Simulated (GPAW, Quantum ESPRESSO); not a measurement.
**Near-edge structure at the B K edge of Be2B (Fm-3m)**

Aim: the B K edge of Be2B (Fm-3m) by two routes, a Lanczos recursion (XSpectra) and a sum over empty bands (GPAW), to see which features are robust.

Main program and level: Quantum ESPRESSO 7.5; core-hole supercells, plane-wave PAW LDA (first program; GPAW 26.7.0 follows as the second).

## 1. Set-up

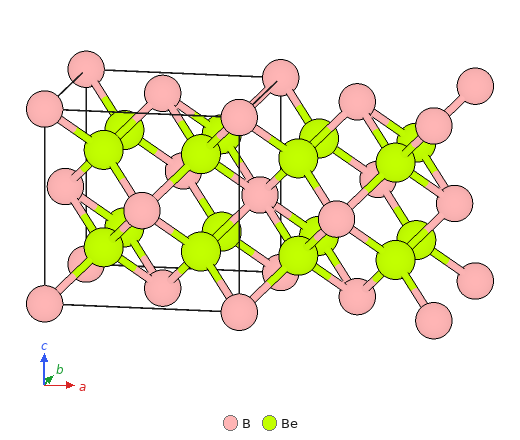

The cell as given, slightly off an axis (boron pink, beryllium green). 2×1×1 cells are drawn. This picture shows the conventional cell, with its axes. Some periodic images of atoms are drawn too.

## 2. Ground state of the crystal (Quantum ESPRESSO)

The ground state comes first: it tells whether the system has a gap, which decides how the excited electron is treated.

The PAW data sets are made with ld1.x, with reconstruction data.

Contents of scf.in:

```
&control
   calculation='scf', prefix='x', pseudo_dir='../pp', outdir='tmp', tprnfor=.true.
/
&system
   ibrav=0, nat=3, ntyp=2, nbnd=8
   ecutwfc=57, ecutrho=350
   occupations='smearing', smearing='mv', degauss=0.015
/
&electrons
   conv_thr=3.0e-08, electron_maxstep=120
   mixing_beta=0.5
/
ATOMIC_SPECIES
B3 1.0 B.lda-n-kjpaw.UPF
Be 1.0 Be.lda-n-kjpaw.UPF
CELL_PARAMETERS angstrom
  0.00000000 2.33500000 2.33500000
  2.33500000 0.00000000 2.33500000
  2.33500000 2.33500000 0.00000000
ATOMIC_POSITIONS crystal
B3   0.00000000 0.00000000 0.00000000
Be   0.75000000 0.75000000 0.75000000
Be   0.25000000 0.25000000 0.25000000
K_POINTS automatic
10 10 10 0 0 0
```

Command:

```sh
> OMP_NUM_THREADS=1 mpirun --oversubscribe --bind-to none -np 4 pw.x -nk 4 -in scf.in > scf.out
```

The log of the run:

```text
     [... banner and references ...]
using ibrav=0 with symmetry is DISCOURAGED, use correct ibrav instead

     G-vector sticks info
     --------------------

     Using Slab Decomposition

     bravais-lattice index     =            0
     lattice parameter (alat)  =       6.2402  a.u.
     unit-cell volume          =     171.8254 (a.u.)^3
     number of atoms/cell      =            3
     number of atomic types    =            2
     number of electrons       =         7.00
     number of Kohn-Sham states=            8
     kinetic-energy cutoff     =      57.0000  Ry
     charge density cutoff     =     350.0000  Ry
     scf convergence threshold =      3.0E-08
     mixing beta               =       0.5000
     number of iterations used =            8  plain     mixing
     Exchange-correlation= SLA  PZ   NOGX NOGC
                           (   1   1   0   0   0   0   0)

     celldm(1)=   6.240232  celldm(2)=   0.000000  celldm(3)=   0.000000
     celldm(4)=   0.000000  celldm(5)=   0.000000  celldm(6)=   0.000000

     crystal axes: (cart. coord. in units of alat)
               a(1) = (   0.000000   0.707107   0.707107 )
               a(2) = (   0.707107   0.000000   0.707107 )
               a(3) = (   0.707107   0.707107   0.000000 )

     reciprocal axes: (cart. coord. in units 2 pi/alat)
               b(1) = ( -0.707107  0.707107  0.707107 )
               b(2) = (  0.707107 -0.707107  0.707107 )
               b(3) = (  0.707107  0.707107 -0.707107 )

     ../pp/B.lda-n-kjpaw.UPF
     Pseudo is Projector augmented-wave + core cor, Zval =  3.0
     Shape of augmentation charge: PSQ
     Using radial grid of 1059 points,  4 beta functions with:
                l(1) =   0
                l(2) =   0
                l(3) =   1
                l(4) =   1
     Q(r) pseudized with 0 coefficients

     PseudoPot. #2 for Be:     Pseudo is Projector augmented-wave + core cor, Zval =  2.0

     atomic species   valence    mass     pseudopotential
     B3                3.00     1.00000     B ( 1.00)
     Be                2.00     1.00000     Be( 1.00)

     48 Sym. Ops., with inversion, found

   Cartesian axes

     site n.     atom                  positions (alat units)
         1        B3     tau(   1) = (   0.0000000   0.0000000   0.0000000  )
         2        Be     tau(   2) = (   1.0606602   1.0606602   1.0606602  )
         3        Be     tau(   3) = (   0.3535534   0.3535534   0.3535534  )

     number of k points=    47  Marzari-Vanderbilt smearing, width (Ry)=  0.0150
                       cart. coord. in units 2pi/alat
        k(    1) = (   0.0000000   0.0000000   0.0000000), wk =   0.0020000
        k(    2) = (   0.0707107   0.0707107  -0.0707107), wk =   0.0160000
        k(    3) = (   0.1414214   0.1414214  -0.1414214), wk =   0.0160000
        k(    4) = (   0.2121320   0.2121320  -0.2121320), wk =   0.0160000
        k(    5) = (   0.2828427   0.2828427  -0.2828427), wk =   0.0160000
[...]
k(   45) = (  -0.1414214  -0.4242641   0.7071068), wk =   0.0480000
        k(   46) = (  -0.0707107  -0.3535534   0.6363961), wk =   0.0480000
        k(   47) = (  -0.7071068   0.2828427   0.0000000), wk =   0.0240000

     Dense  grid:    18907 G-vectors     FFT dimensions: (  40,  40,  40)

     Smooth grid:     9841 G-vectors     FFT dimensions: (  30,  30,  30)

     Initial potential from superposition of free atoms

     starting charge       6.9995, renormalised to       7.0000
     Starting wfcs are   12 randomized atomic wfcs
     Checking if some PAW data can be deallocated...

     per-process dynamical memory:    18.8 Mb

     Self-consistent Calculation

     iteration #  1     ecut=    57.00 Ry     beta= 0.50
     Davidson diagonalization with overlap
     ethr =  1.00E-02,  avg # of iterations =  3.7

     total energy              =     -23.81789477 Ry
[...]
iteration #  9     ecut=    57.00 Ry     beta= 0.50
     Davidson diagonalization with overlap
     ethr =  6.48E-09,  avg # of iterations =  2.0

     total energy              =     -23.85165629 Ry
     estimated scf accuracy    <       0.00000046 Ry

     iteration # 10     ecut=    57.00 Ry     beta= 0.50
     Davidson diagonalization with overlap
     ethr =  6.48E-09,  avg # of iterations =  1.2

     End of self-consistent calculation

          k = 0.0000 0.0000 0.0000 (  1243 PWs)   bands (ev):

    -4.8063   8.7179   8.7179   8.7179  10.3457  10.3457  10.3457  16.2174

          k = 0.0707 0.0707-0.0707 (  1255 PWs)   bands (ev):

    -4.6553   7.1297   8.2241   8.2241  10.9410  10.9410  11.5990  16.1756

          k = 0.1414 0.1414-0.1414 (  1266 PWs)   bands (ev):

    -4.2037   4.9066   7.5268   7.5268  11.6770  11.6771  12.8809  16.1948

          k = 0.2121 0.2121-0.2121 (  1254 PWs)   bands (ev):

    -3.4595   2.7833   7.0096   7.0096  11.7192  11.7193  13.6882  16.3321

          k = 0.2828 0.2828-0.2828 (  1251 PWs)   bands (ev):

    -2.4611   0.9256   6.7100   6.7100  11.3962  11.3962  14.1287  16.4956

          k =-0.3536-0.3536 0.3536 (  1224 PWs)   bands (ev):

[...]
k = 0.1414-0.0000 0.0000 (  1255 PWs)   bands (ev):

[...]
k = 0.2121 0.0707-0.0707 (  1264 PWs)   bands (ev):

[...]
k =-0.2828-0.4243 0.4243 (  1235 PWs)   bands (ev):

[...]
k =-0.2121-0.3536 0.3536 (  1240 PWs)   bands (ev):

[...]
k =-0.1414-0.2828 0.2828 (  1255 PWs)   bands (ev):

[...]
k =-0.0707-0.2121 0.2121 (  1260 PWs)   bands (ev):

[...]
k = 0.0000-0.1414 0.1414 (  1261 PWs)   bands (ev):

[...]
k = 0.2828-0.0000 0.0000 (  1263 PWs)   bands (ev):

[...]
k = 0.0000-0.2828 0.2828 (  1259 PWs)   bands (ev):

[...]
k = 0.4950 0.0707-0.0707 (  1250 PWs)   bands (ev):

[...]
k = 0.5657-0.0000 0.0000 (  1258 PWs)   bands (ev):

[...]
k = 0.0000-0.5657 0.5657 (  1248 PWs)   bands (ev):

[...]
k =-0.7071 0.0000 0.0000 (  1234 PWs)   bands (ev):

[...]
k = 0.2828 0.1414 0.0000 (  1265 PWs)   bands (ev):

[...]
k = 0.3536 0.2121-0.0707 (  1257 PWs)   bands (ev):

[...]
k = 0.4243 0.1414-0.0000 (  1260 PWs)   bands (ev):

[...]
k = 0.0000-0.2828 0.4243 (  1244 PWs)   bands (ev):

[...]
k =-0.0707-0.4950 0.6364 (  1245 PWs)   bands (ev):

[...]
k = 0.0000-0.4243 0.5657 (  1252 PWs)   bands (ev):

[...]
k =-0.7071 0.1414 0.0000 (  1250 PWs)   bands (ev):

[...]
k =-0.1414-0.4243 0.7071 (  1231 PWs)   bands (ev):

    -1.0745   1.8964   2.8893   3.7327  12.7448  13.4731  14.5233  18.7092

          k =-0.0707-0.3536 0.6364 (  1236 PWs)   bands (ev):

    -0.4891   1.4106   2.7565   3.2721  12.9063  14.1555  15.3814  16.2404

          k =-0.7071 0.2828 0.0000 (  1234 PWs)   bands (ev):

    -0.3218   2.0381   2.3343   2.6934  12.6726  13.5659  16.0160  16.3159

     the Fermi energy is     6.0264 ev

!    total energy              =     -23.85165634 Ry
     total all-electron energy =      -107.650820 Ry
     estimated scf accuracy    <       0.00000002 Ry
     smearing contrib. (-TS)   =       0.00013045 Ry
     internal energy E=F+TS    =     -23.85178679 Ry

     The total energy is F=E-TS. E is the sum of the following terms:
     one-electron contribution =       6.05040951 Ry
     hartree contribution      =       0.59470592 Ry
     xc contribution           =      -6.11843432 Ry
     ewald contribution        =     -12.00076256 Ry
     one-center paw contrib.   =     -12.37770533 Ry

     convergence has been achieved in  10 iterations

     Forces acting on atoms (cartesian axes, Ry/au):

     atom    1 type  1   force =     0.00000000   -0.00000000   -0.00000000
     atom    2 type  2   force =     0.00000000   -0.00000000   -0.00000000
     atom    3 type  2   force =    -0.00000000    0.00000000    0.00000000

     Total force =     0.000000     Total SCF correction =     0.000000

     XML data file, charge density, pseudopotentials, collected wavefunctions

=------------------------------------------------------------------------------=
   JOB DONE.
=------------------------------------------------------------------------------=
```

It took 2.8 s on 4 MPI ranks of Arm Neoverse V2, shared host; peak memory 0.06 GiB.

Absorbing atoms carry a label of their own (element plus a letter or digit), as the spectrum program needs them as separate species.

The mesh shows no gap, so the system is treated as a metal and the core electron is put at the Fermi level (neutral cell).

## 3. Spectrum without a core hole, B atom 1 (Quantum ESPRESSO)

This cheap baseline ignores the attraction of the hole: it shows the absorber's empty states as they are in the ground state.

The absorber has 8 Be at 2.02 Å (cubic, site symmetry m-3m).

Contents of xspectra.in:

```
&input_xspectra
   calculation='xanes_dipole', edge='K'
   prefix='x', outdir='tmp', xiabs=1, xe0=6.0264
   xonly_plot=.false., x_save_file='xanes.sav'
   xniter=3000, xcheck_conv=20, xerror=0.005
   xcoordcrys=.false., xepsilon(1)=1, xepsilon(2)=0, xepsilon(3)=0
/
&plot
   xnepoint=413, xemin=-10, xemax=45, terminator=.true., cut_occ_states=.true.
   xgamma=0.4
/
&pseudos
   filecore='../B.wfc'
/
&cut_occ
   cut_desmooth=0.1, cut_stepl=0.05, cut_stepu=0.05, cut_ierror=1e-5
/
11 11 11 0 0 0
```

Command:

```sh
> OMP_NUM_THREADS=1 mpirun --oversubscribe --bind-to none -np 4 xspectra.x -nk 4 -in xspectra.in > xspectra.out
```

The log of the run:

```text
     [... banner and references ...]
Reading input_file

     calculation: xanes_dipole

     xepsilon  [cartesian coordinates]:   1.000000   0.000000   0.000000

     xonly_plot: FALSE
        => complete calculation: Lanczos + spectrum plot

     filecore (core-wavefunction file): ../B.wfc

     main plot parameters:
        cut_occ_states: TRUE
        gamma_mode:  constant
        -> using xgamma [eV]:  0.40
        xemin [eV]: -10.00
        xemax [eV]:  45.00
        xnepoint:  413
        xe0 [eV]:   6.026400 (energy zero read in input file)

[...]
Results of STEP 1 successfully written in x_save_file
     x_save_file name:
     ->  xanes.sav
     x_save_file version:  2

     ... End STEP 1 ...

     ... Begin STEP 2 ...

     The spectrum is calculated using the following parameters:
        xe0 [eV]:    6.0264
        the occupied states are elimintate from the spectrum
        xemin [eV]: -10.00
        xemax [eV]:  45.00
        xnepoint:  413
        constant broadening parameter [eV]:    0.400
        Core level energy [eV]:  -188.0
         (from electron binding energy of neutral atoms in X-ray data booklet)

     Cross-section successfully written in xanes.dat

     ... End STEP 2 ...

                                END JOB XSpectra
```

Elapsed: 33 s, on 4 MPI ranks; peak memory 0.12 GiB.

The B K spectrum, B atom 1, no core hole (energy from the energy zero of the input (xe0, at the border of filled and empty states); intensity scaled to a mean of 1 over the first 20 eV; the points at xe0, where the cut of filled states can leave a spike, are interpolated):

```csv
E (eV),intensity
-2.0,0.05
-0.5,0.22
1.0,0.75
2.5,0.28
4.0,0.14
5.5,0.49
7.0,0.67
8.5,0.79
10.0,1.02
11.5,1.34
13.0,1.49
14.5,2.05
16.0,1.77
17.5,1.27
19.0,0.73
20.5,0.59
22.0,0.38
23.5,0.62
25.0,0.93
26.5,0.77
28.0,0.51
29.5,0.38
31.0,0.43
```

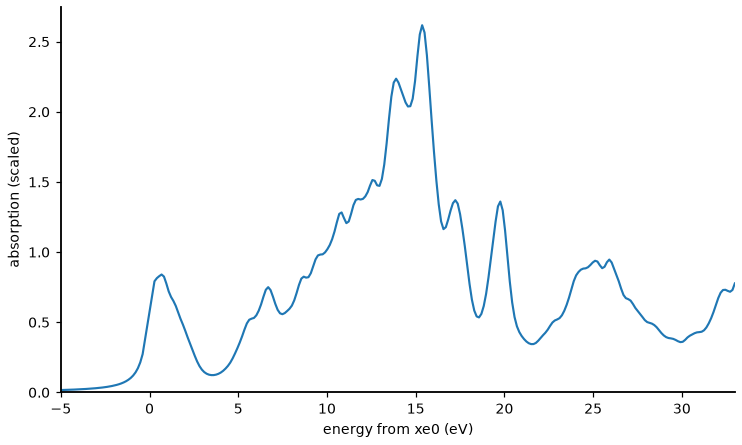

The B K edge, B atom 1, no core hole: main maxima at 12.6, 13.9 and 15.4 eV.

Main maxima below 24 eV (height): 0.7 eV (0.84), 10.8 eV (1.28), 12.6 eV (1.51), 13.9 eV (2.24), 15.4 eV (2.62), 17.2 eV (1.37) and 19.8 eV (1.36). A K edge sees empty p states on the absorber.

## 4. Another broadening

The final state's lifetime shortens with energy, so measured features broaden above the edge; the saved Lanczos coefficients are redrawn with a width that grows.

Contents of xspectra_plot.in:

```
&input_xspectra
   calculation='xanes_dipole', edge='K'
   prefix='x', outdir='tmp', xiabs=1, xe0=6.0264
   xonly_plot=.true., x_save_file='xanes.sav'
   xniter=3000, xcheck_conv=20, xerror=0.005
   xcoordcrys=.false., xepsilon(1)=1, xepsilon(2)=0, xepsilon(3)=0
/
&plot
   xnepoint=413, xemin=-10, xemax=45, terminator=.true., cut_occ_states=.true.
   gamma_mode='variable', gamma_energy(1)=4, gamma_energy(2)=25, gamma_value(1)=0.3, gamma_value(2)=2.5
/
&pseudos
   filecore='../B.wfc'
/
&cut_occ
   cut_desmooth=0.1, cut_stepl=0.05, cut_stepu=0.05, cut_ierror=1e-5
/
11 11 11 0 0 0
```

Command:

```sh
> OMP_NUM_THREADS=1 xspectra.x -in xspectra_plot.in > xspectra_plot.out
```

The log of the run:

```text
     [... banner and references ...]
Reading input_file
     -------------------------------------------------------------------------

     calculation: xanes_dipole

     xonly_plot: TRUE
        => only the spectrum plot

     main plot parameters:
        cut_occ_states: TRUE
        gamma_mode:  variable
        -> first, constant up to point ( 4.00, 0.30) [eV]
        -> then, linear up to point (25.00, 2.50) [eV]
        -> finally, constant up to xemax
        xemin [eV]: -10.00
        xemax [eV]:  45.00
        xnepoint:  413
[...]
xemin [eV]: -10.00
        xemax [eV]:  45.00
        xnepoint:  413
        energy-dependent broadening parameter:
         -> first, constant up to point ( 4.00, 0.30) [eV]
         -> then, linear up to point (25.00, 2.50) [eV]
         -> finally, constant up to xemax
        Core level energy [eV]:  -188.0
         (from electron binding energy of neutral atoms in X-ray data booklet)

     Cross-section successfully written in xanes.dat

     -------------------------------------------------------------------------
                                END JOB XSpectra
     -------------------------------------------------------------------------
[key lines of the parts left out:]
Fermi level [eV]:   6.3045
```

Run time: 9.4 s. Hardware: 1 MPI rank; peak memory 0.13 GiB.

With a Lorentzian half width 0.3 eV up to 4 eV, rising linearly to 2.5 eV at 25 eV, the maxima are 0.7 eV (0.99), 6.7 eV (0.74) and 14.6 eV (1.86).

## 5. Reference energy of the supercell (Quantum ESPRESSO)

The photon energy needs a difference of total energies, so the cell and mesh of the coming hole run are first run without a hole.

Contents of scf.in:

```
&control
   calculation='scf', prefix='x', pseudo_dir='../pp', outdir='tmp', tprnfor=.true.
/
&system
   ibrav=0, nat=18, ntyp=2, nbnd=26
   ecutwfc=57, ecutrho=350
   occupations='smearing', smearing='mv', degauss=0.015
/
&electrons
   conv_thr=1.8e-07, electron_maxstep=120
   mixing_beta=0.5
/
ATOMIC_SPECIES
B 1.0 B.lda-n-kjpaw.UPF
Be 1.0 Be.lda-n-kjpaw.UPF
CELL_PARAMETERS angstrom
  2.33500000 4.67000000 2.33500000
  4.67000000 -2.33500000 -2.33500000
  -2.33500000 4.67000000 -2.33500000
ATOMIC_POSITIONS crystal
B    0.00000000 0.00000000 0.00000000
B    0.50000000 0.33333333 0.16666667
B    0.00000000 0.66666667 0.33333333
B    0.00000000 0.33333333 0.66666667
B    0.50000000 0.66666667 0.83333333
B    0.50000000 0.00000000 0.50000000
Be   0.12500000 0.00000000 0.62500000
Be   0.62500000 0.33333333 0.79166667
Be   0.12500000 0.66666667 0.95833333
Be   0.12500000 0.33333333 0.29166667
Be   0.62500000 0.66666667 0.45833333
Be   0.62500000 0.00000000 0.12500000
Be   0.37500000 0.00000000 0.87500000
Be   0.87500000 0.33333333 0.04166667
Be   0.37500000 0.66666667 0.20833333
Be   0.37500000 0.33333333 0.54166667
Be   0.87500000 0.66666667 0.70833333
Be   0.87500000 0.00000000 0.37500000
K_POINTS automatic
5 5 5 0 0 0
```

Command:

```sh
> OMP_NUM_THREADS=1 mpirun --oversubscribe --bind-to none -np 4 pw.x -nk 4 -in scf.in > scf.out
```

The log of the run:

```text
     [... banner and references ...]
[banner, memory and clock lines left out]
Found identity + (  0.5000  0.3333  0.1667) symmetry
     This is a supercell, fractional translations are disabled
     using ibrav=0 with symmetry is DISCOURAGED, use correct ibrav instead

     G-vector sticks info

     bravais-lattice index     =            0
     lattice parameter (alat)  =      10.8084  a.u.
     unit-cell volume          =    1030.9521 (a.u.)^3
[...]
atom    1 type  1   force =     0.00000000    0.00000000    0.00000000
     atom    2 type  1   force =     0.00000032    0.00000000   -0.00000032
     atom    3 type  1   force =    -0.00000015   -0.00000000    0.00000015
[...]
atom   17 type  2   force =     0.00004930   -0.00100656    0.00004787
     atom   18 type  2   force =     0.00004954   -0.00100738    0.00004954

     Total force =     0.003495     Total SCF correction =     0.000011

     XML data file, charge density, pseudopotentials, collected wavefunctions
[key lines of the parts left out:]
!    total energy              =    -143.11132555 Ry
the Fermi energy is     6.0223 ev
convergence has been achieved in  15 iterations
```

The job ended after 79 s (4 MPI ranks; peak memory 0.18 GiB).

Reference energy: -8788.003 eV with the cores included.

(Continued in part 2 of 4.)

[Banner, clock and machine lines of the logs are left out without a mark of their own.]

[Logs are printed without paths, hosts, clocks, repeated set-up lines and the standing remarks that a program may print on its own settings, such as how far it seeks lower states.]

[Hosts, paths, dates, database ids (printed as entryN), source tags and the programs' standing remarks are cut or masked in the printed files.]

[Lists of maxima count a maximum above −3 eV only where it reaches 4 % of the highest in the window and stands out from its surroundings by 2 % of it (1.5 % where it reaches 55 %); shoulders and weaker maxima are passed over, and of the rest the first, up to two pre-edge ones and the few strongest are named.]
